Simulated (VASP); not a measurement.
# RhSb: electron bands, by element

RhSb in the orthorhombic space group Pnma, with a = 5.891 Å, b = 3.810 Å and c = 6.239 Å. Calculated in VASP with the PBEsol functional (5 × 8 × 5 k-points). The size of the dots shows how much of each state lies on each element, as shares of the weight projected on atoms.

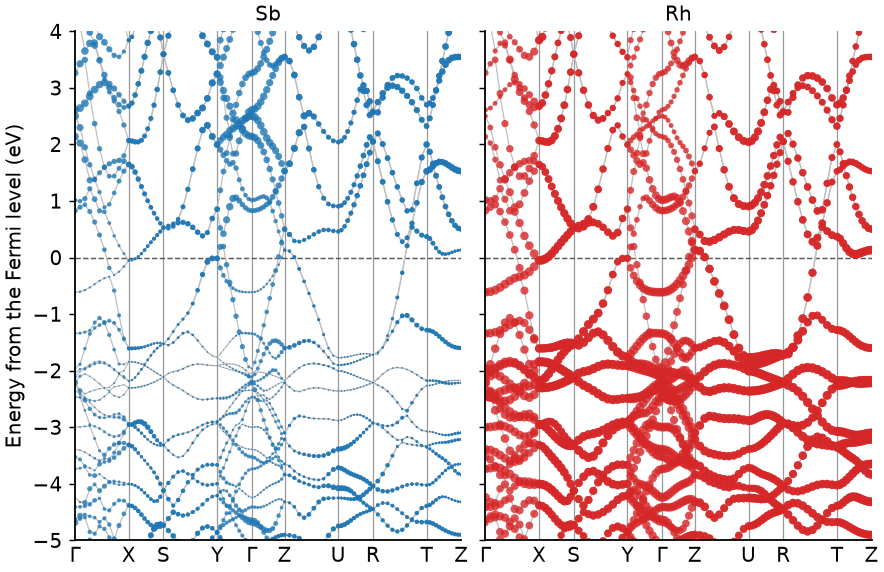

Within 0.3 eV of the Fermi level the states on these lines have 81 % of their weight on Rh and 19 % on Sb. The run leaves out spin–orbit coupling, which for Sb splits and shifts bands noticeably.

Run time: 4.2 min on 8 MPI ranks of AMD EPYC 7571, shared host (VASP, SCF and bands, PBEsol, SbRh, 8 atoms, k-mesh 5×8×5, cutoff 400 eV).
